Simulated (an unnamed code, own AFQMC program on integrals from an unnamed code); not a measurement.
**TiC2H6Cl2O2 (singlet): quantum Monte Carlo beside coupled cluster, def2-SVP**

How near does AFQMC come to the top of the ladder for TiC2H6Cl2O2 (singlet)?

The runs use the unnamed code, Gaussian basis, and an in-house AFQMC program on its integrals; all values are calculated; def2-SVP, frozen cores.

Plan: PBE (unrestricted); CCSD(T) on RHF; r2SCAN (unrestricted); PBE0 (unrestricted); B3LYP (unrestricted); wB97M-V (unrestricted); B2PLYP (unrestricted); Phaseless AFQMC, single-determinant trial on RHF; UHF.

9 further runs of the same task are left out: 2 that didn't finish, 7 set aside as unsound or not needed.

**1. What is computed**

The geometry is a PBE0/def2-SVP stationary point (not a proven minimum).

13 atoms, charge 0, spin multiplicity 1.

Atoms are counted from 1 here; the program's logs count them from 0.

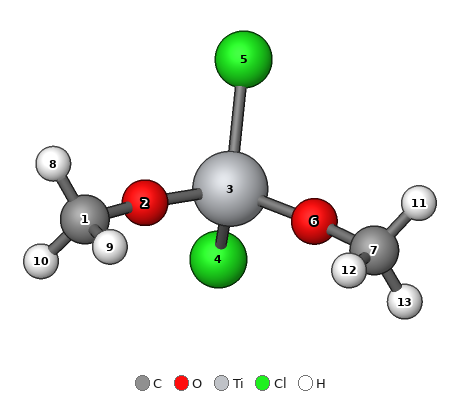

The geometry (carbon grey, oxygen red, titanium light grey, chlorine green, hydrogen white); atoms are numbered from 1 in the order of the file.

**2. PBE (unrestricted)**

Input file in.yaml:

```yaml
crystal:
  periodic: [false, false, false]
  atoms:
    - {symbol: C, position_ang: [-0.028140, -2.156867, 1.305343]}
    - {symbol: O, position_ang: [-0.646058, -1.200083, 0.515069]}
    - {symbol: Ti, position_ang: [-1.173532, 0.116099, -0.477768]}
    - {symbol: Cl, position_ang: [-1.794551, -0.680785, -2.442857]}
    - {symbol: Cl, position_ang: [-2.841006, 1.150328, 0.538513]}
    - {symbol: O, position_ang: [0.116580, 1.244415, -0.717850]}
    - {symbol: C, position_ang: [1.258149, 2.026591, -0.800168]}
    - {symbol: H, position_ang: [-0.551077, -2.242780, 2.272211]}
    - {symbol: H, position_ang: [1.024483, -1.887832, 1.495357]}
    - {symbol: H, position_ang: [-0.056915, -3.137556, 0.802266]}
    - {symbol: H, position_ang: [1.050942, 3.038355, -0.413405]}
    - {symbol: H, position_ang: [2.079178, 1.583900, -0.211182]}
    - {symbol: H, position_ang: [1.582348, 2.111416, -1.850830]}
basis:
  gaussian: {orbitals: def2-SVP}
magnetization: {spin_polarized: true, initial_magnetization: 0}
hamiltonian: {xc: {name: PBE}}
output: {orbitals: {seedname: orbitals}}
```

The run is started by

```
> dft run in.yaml --threads 1 --pin off --events-out ev --progress --plain --max-ram 8192MiB --backend cpu
```

Output:

```text
Functional definition: PBE
  name "PBE"
  cite "Perdew, Burke & Ernzerhof, Phys. Rev. Lett. 77, 3865 (1996) doi:10.1103/PhysRevLett.77.3865"
  parent pbe
  parameter kappa = 0.804
  parameter beta = 0.06672455060314922
  exchange = pbe_x(kappa = kappa, mu = beta*pi^2/3)
  correlation = pbe_c(beta = beta)
1720 factors; their error is unknown
mean field evaluation 1: about -54381.4426 eV, gradient 5.5e1 eV
mean field evaluation 2: about -54030.7513 eV, gradient 2.9e2 eV
mean field evaluation 4: about -54371.5563 eV, gradient 7.9e1 eV
mean field evaluation 8: about -54394.4909 eV, gradient 5.5e-1 eV
mean field evaluation 16: about -54394.4212 eV, gradient 1.9e-3 eV
mean field -54394.42123641 eV, -1998.9581105753 hartree, gradient 2.4e-5 eV, S^2 0.000000; 0 other end points of the search recorded, 0 dependent functions left out
reference -54394.42132868 eV, -1998.9581139659 hartree; 45, 45 occupied and 108, 108 virtual orbitals, 1720 factors
Total energy: -54394.42132868 eV, -1998.9581139659 hartree
```

Wall time 12 s (1 thread of AMD EPYC 7R13 (Zen 3), shared host); peak memory 0.73 GiB.

From the report: ⟨S²⟩ of the determinant 0.000 (pure singlet: 0.00).

**3. CCSD(T) on RHF**

in.yaml: that of step 2 with these lines changed.

```diff
@@ -18,4 +18,3 @@
   gaussian: {orbitals: def2-SVP}
-magnetization: {spin_polarized: true, initial_magnetization: 0}
-hamiltonian: {xc: {name: PBE}}
-output: {orbitals: {seedname: orbitals}}
+magnetization: {spin_polarized: false}
+correlation: {method: ccsd_t, electrons: outside_noble_gas, hamiltonian_folder: ham}
```

The run is started by

```
> dft run in.yaml --threads 1 --pin off --events-out ev --progress --plain --max-ram 24576MiB --backend cuda --devices 0, --max-vram 18GiB
```

Output, cut to the lines that bear on the results:

```text
Functional definition: HF
  name "HF"
  cite "Fock, Z. Phys. 61, 126 (1930) doi:10.1007/BF01340294"
  parent pbe
[...]
1524 factors; integrals over basis functions are off by at most 1.4e-3 eV
[...]
mean field -54313.91122948 eV, -1995.9994223921 hartree, gradient 2.2e-6 eV, S^2 0.000000; 0 other end points of the search recorded, 0 dependent functions left out
23 core orbitals not correlated: weight in the atoms' cores, before any rotation towards them, 0.989 or more for the frozen orbitals, at most 0.007 for the correlated occupied ones
reference -54313.91122948 eV, -1995.9994223921 hartree; 22, 22 occupied and 108, 108 virtual orbitals, 1524 factors
second order -29.14409244 eV of doubles, -0.00000000 eV of singles
cycle   1  -28.62031533 eV  change    5.2e-1 eV  update   2.7e-1
[...]
cycle  12  -30.13085114 eV  change    2.9e-5 eV  update   1.5e-5
perturbative correction -1.31112745 eV, -0.0481830449 hartree
Total energy: -54345.35320807 eV, -1997.1548937932 hartree
```

It took 13 s on 1 × NVIDIA H100 80GB HBM3 with 1 thread of AMD EPYC 7R13 (Zen 3), shared host; peak host memory 0.79 GiB.

From the report: correlation -31.4420 eV; T1 0.023; largest double amplitude 0.04.

This run also writes the integrals to the folder ham.

**4. r2SCAN (unrestricted)**

in.yaml: that of step 3 with these lines changed.

```diff
@@ -18,3 +18,3 @@
   gaussian: {orbitals: def2-SVP}
-magnetization: {spin_polarized: false}
-correlation: {method: ccsd_t, electrons: outside_noble_gas, hamiltonian_folder: ham}
+magnetization: {spin_polarized: true, initial_magnetization: 0}
+hamiltonian: {xc: {name: r2SCAN}}
```

The run is started by

```
> dft run in.yaml --threads 1 --pin off --events-out ev --progress --plain --max-ram 8192MiB --backend cpu
```

Output:

```text
Functional definition: r2SCAN
  name "r2SCAN"
  cite "Furness, Kaplan, Ning, Perdew & Sun, J. Phys. Chem. Lett. 11, 8208 (2020) doi:10.1021/acs.jpclett.0c02405"
  cite "Furness, Kaplan, Ning, Perdew & Sun, J. Phys. Chem. Lett. 11, 9248 (2020) doi:10.1021/acs.jpclett.0c03077"
  parent r2scan
  parameter k0 = 0.174
  parameter k1 = 0.065
  parameter a1 = 4.9479
  exchange = r2scan_x(k0 = k0, k1 = k1, a1 = a1)
  correlation = r2scan_c
1720 factors; their error is unknown
mean field evaluation 1: about -54401.2808 eV, gradient 5.2e1 eV
mean field evaluation 2: about -54037.3117 eV, gradient 3.0e2 eV
mean field evaluation 4: about -54401.2915 eV, gradient 5.2e1 eV
mean field evaluation 8: about -54412.4911 eV, gradient 2.3e-1 eV
mean field evaluation 16: about -54412.4214 eV, gradient 6.6e-4 eV
mean field -54412.42140154 eV, -1999.6196044427 hartree, gradient 3.4e-5 eV, S^2 0.000000; 0 other end points of the search recorded, 0 dependent functions left out
reference -54412.42144374 eV, -1999.6196059936 hartree; 45, 45 occupied and 108, 108 virtual orbitals, 1720 factors
Total energy: -54412.42144374 eV, -1999.6196059936 hartree
```

Wall time 26 s (1 thread of AMD EPYC 7R13 (Zen 3), shared host); peak memory 0.73 GiB.

From the report: ⟨S²⟩ of the determinant 0.000 (pure singlet: 0.00).

**5. PBE0 (unrestricted)**

in.yaml: that of step 4 with these lines changed.

```diff
@@ -19,2 +19,3 @@
 magnetization: {spin_polarized: true, initial_magnetization: 0}
-hamiltonian: {xc: {name: r2SCAN}}
+hamiltonian: {xc: {name: PBE0}}
+output: {orbitals: {seedname: orbitals}}
```

The command is unchanged.

Output:

```text
Functional definition: PBE0
  name "PBE0"
  cite "Adamo & Barone, J. Chem. Phys. 110, 6158 (1999) doi:10.1063/1.478522"
  cite "Perdew, Burke & Ernzerhof, Phys. Rev. Lett. 77, 3865 (1996) doi:10.1103/PhysRevLett.77.3865"
  parent pbe
  parameter a = 0.25
  parameter kappa = 0.804
  parameter beta = 0.06672455060314922
  exchange = (1 - a)*pbe_x(kappa = kappa, mu = beta*pi^2/3) + a*exact_x
  correlation = pbe_c(beta = beta)
1524 factors; integrals over basis functions are off by at most 1.4e-3 eV
mean field evaluation 1: about -54386.2989 eV, gradient 5.0e1 eV
mean field evaluation 2: about -54129.4172 eV, gradient 2.8e2 eV
mean field evaluation 4: about -54395.2708 eV, gradient 1.6e1 eV
mean field evaluation 8: about -54396.7904 eV, gradient 1.0e0 eV
mean field evaluation 16: about -54396.7963 eV, gradient 5.9e-4 eV
mean field -54396.79626814 eV, -1999.0453913815 hartree, gradient 3.0e-5 eV, S^2 0.000000; 0 other end points of the search recorded, 0 dependent functions left out
reference -54396.79633851 eV, -1999.0453939673 hartree; 45, 45 occupied and 108, 108 virtual orbitals, 1524 factors
Total energy: -54396.79633851 eV, -1999.0453939673 hartree
```

Run time: 18 s. Hardware: 1 thread of AMD EPYC 7R13 (Zen 3), shared host; peak memory 3.2 GiB.

From the report: ⟨S²⟩ of the determinant 0.000 (pure singlet: 0.00).

**6. B3LYP (unrestricted)**

in.yaml: that of step 5 with these lines changed.

```diff
@@ -19,3 +19,2 @@
 magnetization: {spin_polarized: true, initial_magnetization: 0}
-hamiltonian: {xc: {name: PBE0}}
-output: {orbitals: {seedname: orbitals}}
+hamiltonian: {xc: {name: B3LYP}}
```

Same command.

Output, cut to the lines that bear on the results:

```text
Functional definition: B3LYP
  name "B3LYP"
  cite "Stephens, Devlin, Chabalowski & Frisch, J. Phys. Chem. 98, 11623 (1994) doi:10.1021/j100096a001"
  cite "Becke, Phys. Rev. A 38, 3098 (1988) doi:10.1103/PhysRevA.38.3098"
  cite "Lee, Yang & Parr, Phys. Rev. B 37, 785 (1988) doi:10.1103/PhysRevB.37.785"
  cite "Vosko, Wilk & Nusair, Can. J. Phys. 58, 1200 (1980) doi:10.1139/p80-159"
[...]
1524 factors; integrals over basis functions are off by at most 1.4e-3 eV
[...]
mean field -54418.84352001 eV, -1999.8556129435 hartree, gradient 3.1e-5 eV, S^2 0.000000; 0 other end points of the search recorded, 0 dependent functions left out
reference -54418.84389788 eV, -1999.8556268297 hartree; 45, 45 occupied and 108, 108 virtual orbitals, 1524 factors
Total energy: -54418.84389788 eV, -1999.8556268297 hartree
```

Wall time 17 s (1 thread of AMD EPYC 7R13 (Zen 3), shared host); peak memory 3.2 GiB.

From the report: ⟨S²⟩ of the determinant 0.000 (pure singlet: 0.00).

**7. wB97M-V (unrestricted)**

in.yaml: that of step 6 with these lines changed.

```diff
@@ -19,2 +19,3 @@
 magnetization: {spin_polarized: true, initial_magnetization: 0}
-hamiltonian: {xc: {name: B3LYP}}
+hamiltonian: {xc: {name: wB97M-V}}
+output: {orbitals: {seedname: orbitals}}
```

The command is unchanged.

Output, cut to the lines that bear on the results:

```text
Functional definition: wB97M-V
  name "wB97M-V"
  cite "Mardirossian & Head-Gordon, J. Chem. Phys. 144, 214110 (2016) doi:10.1063/1.4952647"
  cite "Becke, J. Chem. Phys. 107, 8554 (1997) doi:10.1063/1.475007"
  cite "Vydrov & Van Voorhis, J. Chem. Phys. 133, 244103 (2010) doi:10.1063/1.3521275"
  # Of w^i u^j: cxij and so on, Table III.
[...]
  gx(w, u) = 1 - cx + cx01*u + cx10*w
  gss(w, u) = css00 + css04*u^4 + css10*w + css20*w^2 + css43*w^4*u^3
  gos(w, u) = cos00 + cos10*w + (cos20 + cos21*u)*w^2 + (cos60 + cos61*u)*w^6
[...]
      + integral(e_c_pw_mod_opposite_spin*gos(b97_w_opposite, b97_u_opposite)) + vv10(b, c)
1524 factors; integrals over basis functions are off by at most 1.4e-3 eV
345 factors; integrals over basis functions are off by at most 6.7e-5 eV
[...]
mean field -54411.97899998 eV, -1999.6033464853 hartree, gradient 2.7e-5 eV, S^2 0.000000; 0 other end points of the search recorded, 0 dependent functions left out
reference -54411.97910910 eV, -1999.6033504955 hartree; 45, 45 occupied and 108, 108 virtual orbitals, 1524 factors
Total energy: -54411.97910910 eV, -1999.6033504955 hartree
```

Run time: 57 s. Hardware: 1 thread of AMD EPYC 7R13 (Zen 3), shared host; peak memory 3.2 GiB.

From the report: ⟨S²⟩ of the determinant 0.000 (pure singlet: 0.00).

**8. B2PLYP (unrestricted)**

in.yaml: that of step 7 with these lines changed.

```diff
@@ -19,3 +19,3 @@
 magnetization: {spin_polarized: true, initial_magnetization: 0}
-hamiltonian: {xc: {name: wB97M-V}}
-output: {orbitals: {seedname: orbitals}}
+hamiltonian: {xc: {name: B2PLYP}}
+correlation: {electrons: outside_noble_gas}
```

The command is unchanged.

Output, cut to the lines that bear on the results:

```text
Functional definition: B2PLYP
  name "B2PLYP"
  cite "Grimme, J. Chem. Phys. 124, 034108 (2006) doi:10.1063/1.2148954"
  cite "Becke, Phys. Rev. A 38, 3098 (1988) doi:10.1103/PhysRevA.38.3098"
  cite "Lee, Yang & Parr, Phys. Rev. B 37, 785 (1988) doi:10.1103/PhysRevB.37.785"
[...]
1524 factors; integrals over basis functions are off by at most 1.4e-3 eV
[...]
mean field -54386.40300504 eV, -1998.6634460071 hartree, gradient 3.5e-6 eV, S^2 0.000000; 1 other end points of the search recorded, 0 dependent functions left out
23 core orbitals not correlated: weight in the atoms' cores, before any rotation towards them, 0.990 or more for the frozen orbitals, at most 0.006 for the correlated occupied ones
reference -54386.40324346 eV, -1998.6634547689 hartree; 22, 22 occupied and 108, 108 virtual orbitals, 1524 factors
second order -37.34499262 eV of doubles, -0.00000000 eV of singles
Total energy: -54396.48639147 eV, -1999.0340036236 hartree
```

It took 26 s on 1 thread of AMD EPYC 7R13 (Zen 3), shared host; peak memory 3.2 GiB.

From the report: ⟨S²⟩ of the determinant 0.000 (pure singlet: 0.00).

**9. Phaseless AFQMC, single-determinant trial on RHF**

It reads the integrals that the CCSD(T) run on this determinant wrote.

The run is started by

```
> afqmc ham --method phaseless --trial hf --walkers 900 --populations 10 --least-time 40 --time-step 0.005 --steps-per-block 20 --equilibration-blocks 160 --max-blocks 4000 --target-error 0.002 --factor-cut 1e-05 --seed 6360 --taylor-order 6
```

Output:

```text
orbitals 130  electrons 22 22  factors 1131 of 1524
reference energy -1995.99942239 Eh
CCSD correlation -1.10728936 Eh in 15 cycles, weight of the determinant in the CISD state 0.6932
energy of the start -1995.999422 Eh
 block  time / (1/Eh)  mean weight  energy / Eh
     1     0.100  1.0047  -1996.313162
     2     0.200  1.0077  -1996.524612
     3     0.300  1.0092  -1996.674087
     4     0.400  1.0075  -1996.783184
     5     0.500  1.0056  -1996.852086
     6     0.600  1.0052  -1996.912681
     7     0.700  1.0048  -1996.963968
     8     0.800  1.0030  -1997.000249
     9     0.900  1.0026  -1997.016175
    10     1.000  1.0025  -1997.046598
    14     1.400  1.0012  -1997.145814
    27     2.700  1.0010  -1997.116522
    40     4.000  1.0009  -1997.183537
    53     5.300  0.9995  -1997.140572
    66     6.600  1.0000  -1997.174282
    79     7.900  1.0010  -1997.187443
    92     9.200  1.0015  -1997.263835
   105    10.500  1.0016  -1997.196162
   118    11.800  0.9992  -1997.152095
   131    13.100  1.0006  -1997.141528
   144    14.400  0.9995  -1997.178201
   157    15.700  1.0003  -1997.189955
   170    17.000  0.9980  -1997.145100
   183    18.300  0.9999  -1997.171664
   196    19.600  1.0003  -1997.180881
   209    20.900  1.0004  -1997.154011
   222    22.200  1.0005  -1997.156674
   235    23.500  0.9992  -1997.189380
   248    24.800  0.9999  -1997.167773
   261    26.100  1.0006  -1997.201622
   274    27.400  1.0009  -1997.172092
   287    28.700  1.0001  -1997.221836
   300    30.000  1.0004  -1997.183496
   313    31.300  1.0008  -1997.217282
   326    32.600  0.9995  -1997.190531
   339    33.900  1.0004  -1997.204802
   352    35.200  1.0001  -1997.219770
   365    36.500  0.9997  -1997.159518
   378    37.800  1.0023  -1997.177306
   391    39.100  1.0014  -1997.151469
   404    40.400  1.0011  -1997.193261
   417    41.700  1.0019  -1997.165326
   430    43.000  0.9994  -1997.187812
   443    44.300  0.9988  -1997.185132
   456    45.600  0.9994  -1997.180087
   469    46.900  0.9997  -1997.140640
   482    48.200  1.0006  -1997.211461
   495    49.500  1.0013  -1997.139458
   508    50.800  0.9987  -1997.164325
   521    52.100  0.9983  -1997.174933
   534    53.400  0.9999  -1997.193825
error from the spread of 10 populations
energy -1997.179608 +/- 0.003993 Eh
```

Energy -54346.0257 ± 0.1086 eV. Caveats: constraint bias not in the error; error above the target.

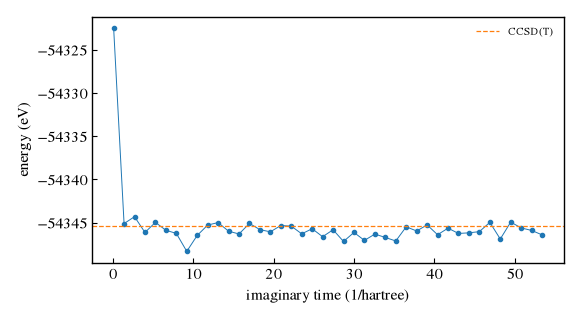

Block energies along the walk.

**10. UHF**

in.yaml: that of step 8 with these lines changed.

```diff
@@ -19,3 +19,3 @@
 magnetization: {spin_polarized: true, initial_magnetization: 0}
-hamiltonian: {xc: {name: B2PLYP}}
-correlation: {electrons: outside_noble_gas}
+hamiltonian: {xc: hf}
+output: {orbitals: {seedname: orbitals}}
```

The run is started by

```
> dft run in.yaml --threads 1 --pin off --events-out ev --progress --plain --max-ram 24576MiB --backend cuda --devices 0, --max-vram 18GiB
```

Output:

```text
Functional definition: HF
  name "HF"
  cite "Fock, Z. Phys. 61, 126 (1930) doi:10.1007/BF01340294"
  parent pbe
  exchange = exact_x
  correlation = 0
1524 factors; integrals over basis functions are off by at most 1.4e-3 eV
mean field evaluation 1: about -54305.8844 eV, gradient 4.0e1 eV
mean field evaluation 2: about -54306.0616 eV, gradient 4.0e1 eV
mean field evaluation 4: about -54313.7945 eV, gradient 3.9e0 eV
mean field evaluation 8: about -54313.9091 eV, gradient 5.1e-1 eV
mean field -54313.91122948 eV, -1995.9994223921 hartree, gradient 5.1e-5 eV, S^2 0.000000; 0 other end points of the search recorded, 0 dependent functions left out
reference -54313.91122948 eV, -1995.9994223921 hartree; 45, 45 occupied and 108, 108 virtual orbitals, 1524 factors
Total energy: -54313.91122948 eV, -1995.9994223921 hartree
```

Wall time 5.5 s (1 × NVIDIA H100 80GB HBM3 with 1 thread of AMD EPYC 7R13 (Zen 3), shared host); peak host memory 3.2 GiB.

From the report: ⟨S²⟩ of the determinant 0.000 (pure singlet: 0.00).

**11. All levels side by side**

On the RHF determinant, counted from CCSD(T) (a yardstick, not exact):

| level | energy (eV) | from CCSD(T) (kJ/mol) | statistical error (kJ/mol) |
| --- | --- | --- | --- |
| HF | -54313.9112 | +3033.7 |  |
| MP2 | -54343.0553 | +221.7 |  |
| CCSD | -54344.0421 | +126.5 |  |
| CCSD(T) | -54345.3532 | 0.0 |  |
| Phaseless AFQMC, single-determinant trial, step 0.005, 900 walkers | -54346.0257 | -64.9 | 10.5 |

The functionals' totals stand on their own zeros and serve differences with other points: PBE -54394.421 eV; r2SCAN -54412.421 eV; PBE0 -54396.796 eV; B3LYP -54418.844 eV; wB97M-V -54411.979 eV; B2PLYP -54396.486 eV.

**12. Results**

| quantity | value |
| --- | --- |
| Phaseless AFQMC, single-determinant trial on RHF from CCSD(T) | -64.9 ± 10.5 kJ/mol |

What this shows: Error bars are statistical and leave out the constraint, the time step and what remains of the start.
